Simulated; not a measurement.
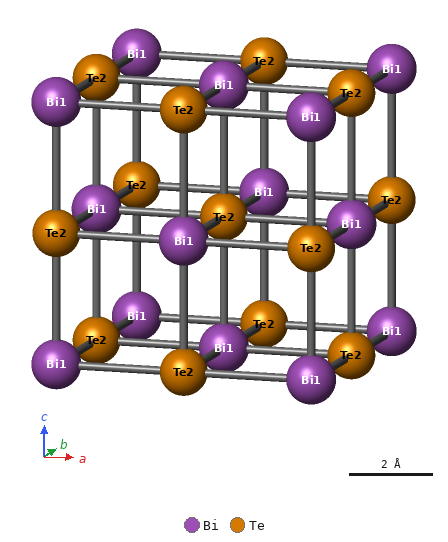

*The structure (ball-and-stick view of the cell 4 times as large as that of the calculation, set on its symmetry axes, seen slightly off an axis; atoms are numbered from 1 in the order of the input).*

BiTe: single-point calculation

BiTe (Fm-3m, 2 atoms in the cell), computed with DFT PBE, scalar-relativistic, plane waves, PAW, no spin polarisation.

The structure derives from an entry of the Crystallography Open Database. It belongs to a series of runs on one base structure; here: the database's cell and atoms. Figures and captions count atoms from 1; the log counts them from 0 in places.

**The input**
```yaml
crystal:
  lattice:
    - [0.0, 3.235, 3.235]
    - [3.235, 0.0, 3.235]
    - [3.235, 3.235, 0.0]
  atoms:
    - { symbol: Bi, position: [0.0, 0.0, 0.0] }
    - { symbol: Te, position: [0.5, 0.5, 0.5] }
basis:
  ecutwfc: 420
kpoints:
  mp_grid: { grid: [12, 12, 12] }
hamiltonian:
  xc: pbe
scf:
  occupations: { method: gaussian, width: 0.1 }
output:
  forces: true
  stress: true
  eigenvalues: true
  populations: true
```

Run as:
```bash
dft run input.yaml --threads 1 --pin off --max-ram 2560MiB --backend cpu --events-out ev --progress --plain --runs-dir out
```

**What the program printed**
```
Engine: dft, x86_64-unknown-linux-gnu
Pseudopotentials: kind: paw
Pseudopotential: Bi, paw, valence charge 15, recommended cutoff 420 eV (normal), Bi.paw
Pseudopotential: Te, paw, valence charge 16, recommended cutoff 420 eV (normal), Te.paw
Functional definition: PBE
  parameter kappa = 0.804
  parameter beta = 0.06672455060314922
  exchange = pbe_x(kappa = kappa, mu = beta*pi^2/3)
  correlation = pbe_c(beta = beta)
Crystal: 2 atoms, lattice volume = 67.710 Å³
Basis set: ecut = 420 eV, 1363 PW (Γ), exchange–correlation on 64×64×64 points (8 copies of the dense FFT grid, shifted against one another)
Bands: 20, of which v1, the nominal top of the filled ones, is band 16 counted from 1 (15 counted from 0)
Symmetry: 48 space group operations
Space group: Fm-3m (ITA 225), of the structure as read, at distance tolerance 4.1e-5 Å
k-points: 72 of 1728
Non-local potential: Bi, projectors of the file, l = 0: 2, l = 1: 2, l = 2: 2, l = 3: 2
Non-local potential: Te, projectors of the file, l = 0: 2, l = 1: 2, l = 2: 2, l = 3: 2
PAW form: soft (Blöchl's): semilocal exchange-correlation on the pseudo side does not see the compensation charge
PAW one-centre angular grid: Bi, 590 points (default); XC on 64 Gauss nodes
PAW one-centre angular grid: Te, 590 points (default); XC on 64 Gauss nodes
Initial density: superposition of atomic densities (neutral atoms: chi_scale 0, normalization atom), corrected by the library's trained network
Initial wavefunctions: pseudopotential atomic-orbital guess
Functional: x = pbe(κ = 0.804, μ = 0.2195149727645171), c = pbe(β = 0.06672455060314922)
SCF iter   1: F=—  HF=-19376.655653 eV  |F-HF|=—  |Δ(HF+E_count)|=         —  Δρ=9.99e-4  dr2=1.33e-3  ethr=1.77e-3  ⟨swp⟩=6.2  Hψ=7353  notcnv=0
preconditioner: auto → LDOS  [metal: Δε(μ)=0.025 eV  Ē_g=9.469 eV  σ=0.100 eV  W_gap=0.14  n_scr=14 (ndim 8)  ℏωp=15.0 eV  f_vac=0.012  D(μ)=1.23/eV (n_scr^D=8)  β→1.0]
SCF iter   2: F=—  HF=-19376.653983 eV  |F-HF|=—  |Δ(HF+E_count)|=   1.67e-3  Δρ=6.16e-4  dr2=1.77e-4  ethr=4.28e-6  ⟨swp⟩=2.1  Hψ=3151  notcnv=0
SCF iter   3: F=—  HF=-19376.653904 eV  |F-HF|=—  |Δ(HF+E_count)|=   7.91e-5  Δρ=2.07e-4  dr2=2.70e-5  ethr=5.69e-7  ⟨swp⟩=2.0  Hψ=2530  notcnv=0
SCF iter   4: F=—  HF=-19376.653888 eV  |F-HF|=—  |Δ(HF+E_count)|=   1.62e-5  Δρ=7.42e-5  dr2=3.72e-6  ethr=8.72e-8  ⟨swp⟩=2.0  Hψ=2030  notcnv=0
SCF iter   5: F=—  HF=-19376.653886 eV  |F-HF|=—  |Δ(HF+E_count)|=   1.84e-6  Δρ=1.99e-5  dr2=2.92e-7  ethr=1.20e-8  ⟨swp⟩=2.0  Hψ=2529  notcnv=0
SCF iter   6: F=-19376.653886 eV  HF=-19376.653886 eV  |F-HF|=4.88e-9  |Δ(HF+E_count)|=   1.34e-7  Δρ=3.00e-6  dr2=6.03e-9  ethr=3.23e-10  ⟨swp⟩=8.0  Hψ=7585  notcnv=0
SCF 1 converged in 6 iterations: F = -19376.653886 eV  dr2 = 6.03e-9
  greatest PAW one-centre occupation: 0.998 electrons in one spin orbital (limit 2), on the Te atom at site 1 (counted from 0), in its partial waves of l = 2
```

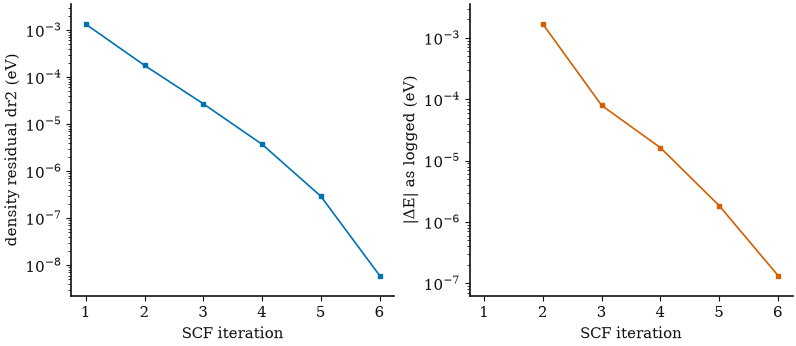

*Convergence of the self-consistent field: density residual dr2 and size of the energy change against the SCF iteration.*

The residual falls at every step.

```
SCF converged after 6 iterations
Free energy (F): -19376.653886 eV
Harris-Foulkes:  -19376.653886 eV  (|F-HF|=4.88e-9)
Internal energy: -19376.647649 eV  (E = F + TS)
E sigma→0 (E₀):  -19376.650768 eV
Entropy (-TS):   -0.006237 eV (-3.118 meV/atom)
Fermi energy:    9.816770 eV
--- Per-component energies (eV) ---
  E_band       = -364.011459
  E_kinetic    = 481.754731
  E_local      = -2761.228975  (includes V_loc(G=0)·N_el)
  E_nonlocal   = 249.899963
  E_hartree    = 1289.639220
  E_xc         = -275.533509
  E_vxc        = -248.220096  (∫ρ·V_xc dr)
  E_paw        = -15325.022740  (= ΣΔE_a)
  E_vpaw       = -665.490149  (= ΣTr[D̂ρ^β])
  E_aug_tail   = -0.000614  (compensation charges beyond the density's cutoff)
  E_ewald      = -3036.155726
  E_smearing   = -0.006237  (= −TS)
  E_closure    = -0.000000  (closes the sum)
  Σ components = -19376.653886   (vs F -19376.653886, Δ=0.00e0)
--- Forces (eV/Å), atoms counted from 1 ---
  atom   1  Bi    -0.00000000     0.00000000     0.00000000
  atom   2  Te     0.00000000    -0.00000000    -0.00000000
  max |Σ_I F_I| component: 2.68e-29 eV/Å
--- Stress (GPa, compression-positive) ---
        0.715669      -0.000000      -0.000000
       -0.000000       0.715669      -0.000000
       -0.000000      -0.000000       0.715669
  P = ⅓ Tr σ = 0.7157 GPa (7.157 kbar)
--- Band table (eV; the first three rows and the last of 72) ---
  k-point 0: bands = ["-27.4559", "-27.4559", "-27.4549", "-27.4549", "-27.4549", "-13.3324", "-13.3324", "-13.3293", "-13.3293", "-13.3293", "-3.6979", "1.7024", "7.2750", "7.2750", "7.2750", "11.9780", "11.9780", "11.9780", "14.5123", "14.5123"]
  k-point 1: bands = ["-27.4559", "-27.4559", "-27.4548", "-27.4548", "-27.4548", "-13.3326", "-13.3326", "-13.3292", "-13.3289", "-13.3289", "-3.6358", "1.5445", "7.2951", "7.2951", "7.3411", "11.6670", "11.7237", "11.7237", "14.4075", "14.6386"]
  k-point 2: bands = ["-27.4559", "-27.4559", "-27.4548", "-27.4547", "-27.4547", "-13.3335", "-13.3335", "-13.3289", "-13.3278", "-13.3278", "-3.4507", "1.1146", "7.3581", "7.3581", "7.5050", "11.0056", "11.1403", "11.1403", "14.3796", "15.0052"]
  k-point 71: bands = ["-27.4560", "-27.4556", "-27.4545", "-27.4545", "-27.4540", "-13.3424", "-13.3326", "-13.3260", "-13.3260", "-13.3190", "-1.4039", "-1.0323", "4.8514", "4.8514", "8.2433", "9.5725", "13.7634", "13.7634", "14.9802", "14.9802"]
--- Löwdin populations: 2 sites ---
  site symbol       q [e]
     0     Bi     14.8814
     1     Te     16.0500
  spilling = 0.002211 (of n_electrons = 31.000000)
```

**File populations.tsv**
```
# site	symbol	l	j	q
# orbitals = lowdin
# n_electrons = 31.000000
# spilling = 0.002211
0	Bi	0_6S	-	1.957786
0	Bi	1_6P	-	2.924826
0	Bi	2_5D	-	9.998802
1	Te	0_5S	-	1.900183
1	Te	1_5P	-	4.150783
1	Te	2_4D	-	9.999081
```

**Summary**

| quantity | value |
| --- | --- |
| outcome | converged |
| space group (tolerance 0.01 Å) | Fm-3m (225) |
| electrons treated | 31 |
| free energy | −19376.6539 eV |
| Fermi energy | 9.817 eV |
| gap on the k-point mesh | none (metallic) |
| pressure | 0.72 GPa |
| largest force (length of the vector) | under 0.001 eV/Å |
| hardware | 1 thread of Intel Xeon (Granite Rapids), 32 GiB of memory available, shared host |
| wall time | 3.5 s |
| peak memory | 0.44 GiB |

**Remarks**

Spin–orbit coupling is left out, which matters for Bi.
